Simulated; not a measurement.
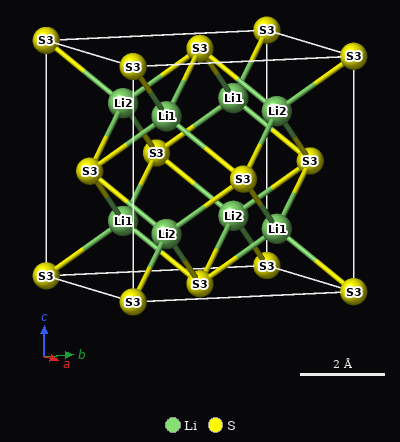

The structure (ball-and-stick view of the cell 4 times as large as that of the calculation, set on its symmetry axes, seen slightly off an axis; atoms are numbered from 1 in the order of the input). Near neighbours in the crystal (not all of them lie inside the picture): Li has 4 S at 2.46 Å; S has 8 Li at 2.46 Å.

Field-gradient calculation of Li$_{2}$S

System: Li$_{2}$S (Fm-3m, 3 atoms in the cell).
Method: DFT, PBE, plane waves, PAW, no spin polarisation.

Figures and captions count atoms from 1; the log counts them from 0 in places.

Log:
```
Engine: dft, x86_64-unknown-linux-gnu
Pseudopotentials: kind: paw
Pseudopotential: Li, paw, valence charge 3, recommended cutoff 420 eV (normal), Li.paw
Pseudopotential: S, paw, valence charge 6, recommended cutoff 420 eV (normal), S.paw
Functional definition: PBE
  parameter kappa = 0.804
  parameter beta = 0.06672455060314922
  exchange = pbe_x(kappa = kappa, mu = beta*pi^2/3)
  correlation = pbe_c(beta = beta)
Crystal: 3 atoms, lattice volume = 46.031 Å³
Basis set: ecut = 420 eV, 893 PW (Γ), exchange–correlation on 54×54×54 points (8 copies of the dense FFT grid, shifted against one another)
Bands: 10, of which v1, the nominal top of the filled ones, is band 6 counted from 1 (5 counted from 0)
Symmetry: 48 space group operations
Space group: Fm-3m (ITA 225), of the structure as read, at distance tolerance 3.6e-5 Å
k-points: 29 of 512
Non-local potential: Li, projectors of the file, l = 0: 3, l = 1: 2, l = 2: 1
Non-local potential: S, projectors of the file, l = 0: 2, l = 1: 2, l = 2: 2
PAW form: soft (Blöchl's): semilocal exchange-correlation on the pseudo side does not see the compensation charge
PAW one-centre angular grid: Li, 110 points (default); XC on 64 Gauss nodes
PAW one-centre angular grid: S, 110 points (default); XC on 64 Gauss nodes
Initial density: superposition of atomic densities (neutral atoms: chi_scale 0, normalization atom), corrected by the library's trained network
Initial wavefunctions: pseudopotential atomic-orbital guess
Functional: x = pbe(κ = 0.804, μ = 0.2195149727645171), c = pbe(β = 0.06672455060314922)
SCF iter   1: F=—  HF=-1315.506227 eV  |F-HF|=—  |Δ(HF+E_count)|=         —  Δρ=3.50e-4  dr2=6.16e-5  ethr=1.77e-3  ⟨swp⟩=5.1  Hψ=1817  notcnv=0
preconditioner: auto → none  [insulator: Δε(μ)=3.389 eV  Ē_g=10.938 eV  σ=0.010 eV  W_gap=1.00  n_scr=8 (ndim 8)  ℏωp=15.5 eV  f_vac=0.002  D(μ)=0.00/eV (n_scr^D=0)  ε∞_Penn≈3.0]
SCF iter   2: F=—  HF=-1315.505818 eV  |F-HF|=—  |Δ(HF+E_count)|=   4.09e-4  Δρ=3.52e-4  dr2=9.26e-5  ethr=5.13e-7  ⟨swp⟩=2.7  Hψ=828  notcnv=0
SCF iter   3: F=—  HF=-1315.505805 eV  |F-HF|=—  |Δ(HF+E_count)|=   1.24e-5  Δρ=1.67e-4  dr2=1.84e-5  ethr=5.13e-7  ⟨swp⟩=2.2  Hψ=377  notcnv=0
SCF iter   4: F=—  HF=-1315.505821 eV  |F-HF|=—  |Δ(HF+E_count)|=   1.57e-5  Δρ=6.81e-5  dr2=3.49e-6  ethr=1.53e-7  ⟨swp⟩=2.0  Hψ=410  notcnv=0
SCF iter   5: F=—  HF=-1315.505820 eV  |F-HF|=—  |Δ(HF+E_count)|=   8.95e-7  Δρ=3.04e-5  dr2=6.95e-7  ethr=2.91e-8  ⟨swp⟩=2.0  Hψ=385  notcnv=0
SCF iter   6: F=-1315.505820 eV  HF=-1315.505820 eV  |F-HF|=6.36e-8  |Δ(HF+E_count)|=   2.01e-7  Δρ=1.06e-5  dr2=8.44e-8  ethr=8.33e-10  ⟨swp⟩=2.2  Hψ=1000  notcnv=0
SCF 1 converged in 6 iterations: F = -1315.505820 eV  dr2 = 8.44e-8
  greatest PAW one-centre occupation: 1.000 electrons in one spin orbital (limit 2), on the Li atom at site 1 (counted from 0), in its partial waves of l = 0
```

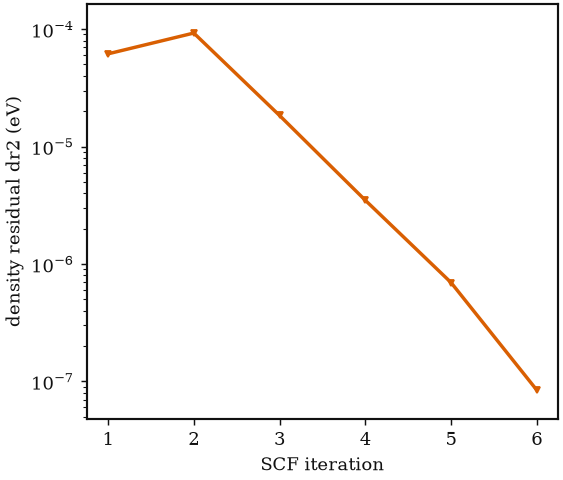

Convergence of the self-consistent field: density residual dr2 against the SCF iteration. The residual falls almost steadily, with no more than small rises.

```
SCF converged after 6 iterations
Free energy (F): -1315.505820 eV
Harris-Foulkes:  -1315.505820 eV  (|F-HF|=6.36e-8)
Internal energy: -1315.505820 eV  (E = F + TS)
E sigma→0 (E₀):  -1315.505820 eV
Fermi energy:    4.066685 eV
--- Per-component energies (eV) ---
  E_band       = -177.487395
  E_kinetic    = 152.801836
  E_local      = -368.093577  (includes V_loc(G=0)·N_el)
  E_nonlocal   = -38.064623
  E_hartree    = 111.835756
  E_xc         = -120.253197
  E_vxc        = -117.295858  (∫ρ·V_xc dr)
  E_paw        = -642.501666  (= ΣΔE_a)
  E_vpaw       = -30.503677  (= ΣTr[D̂ρ^β])
  E_aug_tail   = 0.000054  (compensation charges beyond the density's cutoff)
  E_ewald      = -411.230403
  E_smearing   = -0.000000  (= −TS)
  E_closure    = -0.000000  (closes the sum)
  Σ components = -1315.505820   (vs F -1315.505820, Δ=0.00e0)
--- Forces (eV/Å), atoms counted from 1 ---
  atom   1  Li    -0.00000000     0.00000000    -0.00000000
  atom   2  Li     0.00000000     0.00000000     0.00000000
  atom   3  S     -0.00000000     0.00000000    -0.00000000
  max |Σ_I F_I| component: 1.85e-17 eV/Å
--- Stress (GPa, compression-positive) ---
        0.363932       0.000000       0.000000
        0.000000       0.363932      -0.000000
        0.000000       0.000000       0.363932
  P = ⅓ Tr σ = 0.3639 GPa (3.639 kbar)
--- PAW observables at the nuclei: V_zz in 10²¹ V/m², potentials from the cell's mean, atoms counted from 1 ---
  atom   1  Li V_zz =    +0.000000   η = 0.0000   by run symmetry: forbidden   C_q = -0.0000 MHz
            electrostatic potential = -165.403264 V   contact ρ = none
  atom   2  Li V_zz =    +0.000000   η = 0.0000   by run symmetry: forbidden   C_q = -0.0000 MHz
            electrostatic potential = -165.403264 V   contact ρ = none
  atom   3  S  V_zz =    -0.000000   η = 0.0000   by run symmetry: forbidden   C_q = +0.0000 MHz
            electrostatic potential = -1629.819484 V   contact ρ = none
--- Band table (eV; the first three rows and the last of 29) ---
  k-point 0: bands = ["-41.7766", "-41.7332", "-8.6642", "2.3726", "2.3726", "2.3726", "6.6629", "8.5939", "8.5939", "8.5939"]
  k-point 1: bands = ["-41.7748", "-41.7347", "-8.6072", "1.7737", "2.2842", "2.2842", "7.0949", "8.8295", "8.8295", "8.9459"]
  k-point 2: bands = ["-41.7698", "-41.7391", "-8.4608", "0.6781", "2.0930", "2.0930", "7.7614", "9.1547", "9.1547", "9.7959"]
  k-point 28: bands = ["-41.7538", "-41.7538", "-8.0895", "0.5377", "0.5377", "0.6056", "7.8532", "9.6765", "11.2478", "11.2478"]
--- Löwdin populations: 3 sites ---
  site symbol       q [e]
     0     Li      2.3550
     1     Li      2.3550
     2      S      7.1462
  spilling = 0.011982 (of n_electrons = 12.000000)
```

File populations.tsv:
```
# site	symbol	l	j	q
# orbitals = lowdin
# n_electrons = 12.000000
# spilling = 0.011982
0	Li	0_1S	-	1.961163
0	Li	0_2S	-	0.393859
1	Li	0_1S	-	1.961163
1	Li	0_2S	-	0.393859
2	S	0_3S	-	1.740526
2	S	1_3P	-	5.405651
```

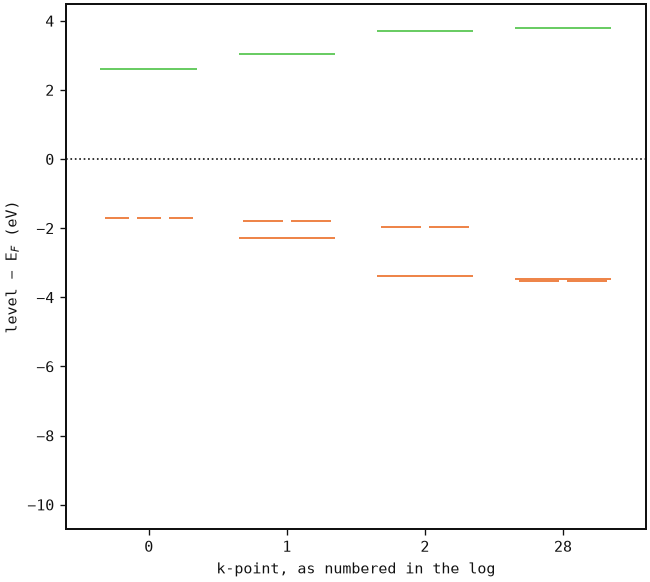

Kohn–Sham levels near the Fermi level (dotted) at the few k-points that the log prints; levels within 0.02 eV of each other stand side by side. Among these points the highest filled and lowest empty levels are 4.29 eV apart; the gap on the full mesh, 3.39 eV, has an edge at a point that isn't printed.

The run was set up as follows.

The input:
```yaml
crystal:
  lattice:
    - [0.0, 2.8445, 2.8445]
    - [2.8445, 0.0, 2.8445]
    - [2.8445, 2.8445, 0.0]
  atoms:
    - { symbol: Li, position: [0.25, 0.25, 0.25] }
    - { symbol: Li, position: [0.75, 0.75, 0.75] }
    - { symbol: S, position: [0.0, 0.0, 0.0] }
kpoints:
  mp_grid: { grid: [8, 8, 8] }
scf:
  occupations: { method: fermi_dirac, width: 0.01 }
hamiltonian:
  xc: pbe
  pseudopotentials: { kind: paw, frozen_core: stored }
output:
  forces: true
  stress: true
  populations: true
  efg: { quadrupole_moments_barn: { Li: -0.0401, S: -0.0694 } }
```

Command:
```bash
dft run input.yaml --threads 1 --pin off --max-ram 3072MiB --backend cpu --events-out ev --progress --plain --runs-dir out
```

Summary:

- outcome: converged
- space group (tolerance 0.01 Å): Fm-3m (225)
- electrons treated: 12
- free energy: −1315.5058 eV
- Fermi energy: 4.067 eV
- gap on the k-point mesh: 3.39 eV
- pressure: 0.36 GPa
- field gradient V_zz (10²¹ V/m²): zero at all sites
- largest force (length of the vector), held atoms and coordinates included: under 0.001 eV/Å
- hardware: 1 thread of Intel Xeon (Granite Rapids), 64 GiB of memory available, shared host
- wall time: 0.74 s
- peak memory: 0.35 GiB

Remarks:

Settings chosen away from the usual ones: scf.occupations.method = "fermi_dirac", scf.occupations.width = 0.01.
